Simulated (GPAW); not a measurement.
# Local fields in the response of BN

BN (space group P6₃/mmc, No. 194), a = 2.498 Å and c = 6.636 Å. GPAW computed the response with LDA, with local fields in the random-phase approximation (RPA), on a mesh of 18 × 18 × 6 k-points, with Lorentzian lines of 0.20 eV full width, widened afterwards by a Gaussian of 0.39 eV to dampen the ripples of the k-mesh. The field points along the optic axis.

The dashed curve comes from the same bands and matrix elements, but takes the inner field as uniform.

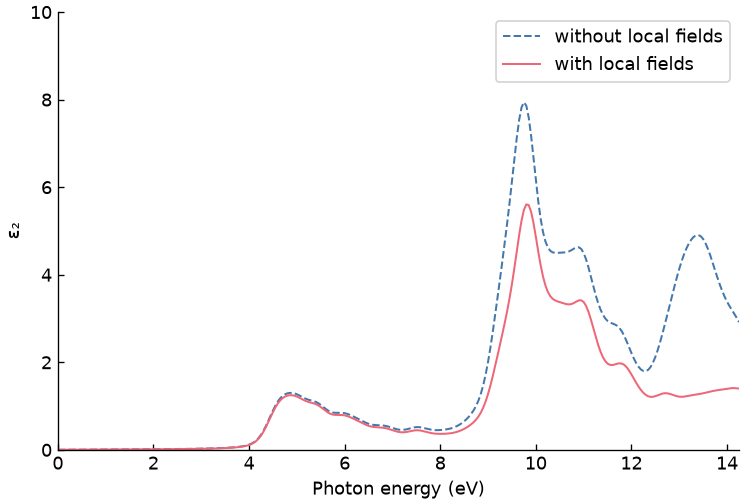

Local fields take the electrons' dielectric constant ε∞ from 3.11 to 2.66, a change of −14.4 %. Over the range shown they shrink the area under ε₂ by 36 %. The tallest peak of ε₂ stays near 9.8 eV while its height goes from 7.94 to 5.60.

Small bumps, above all near the onset, can be left over from the k-mesh. The attraction between electron and hole is left out; it would move strength to lower energies. The smallest gap of all, 3.97 eV on the mesh, is indirect; the weak absorption that sets in there needs phonons and is missing here. LDA as a rule gives too small gaps, so direct absorption probably starts at a higher energy in the real crystal.

Wall times in the study that this comes from, which may hold more runs than are used here (GPAW, LDA, BN, 4 atoms, cutoff 450 eV), all on 1 thread of Arm Neoverse V2, shared host:

| run | k-mesh | local-field cutoff | wall time |
| --- | --- | --- | --- |
| SCF | 10×10×4 | – | 9.2 s |
| states at fixed density | 18×18×6 | – | 80 s |
| dielectric function | 18×18×6 | 60 eV | 13 s |

Each time is that of one step. Some steps read the files of earlier runs, which need not all be listed here.
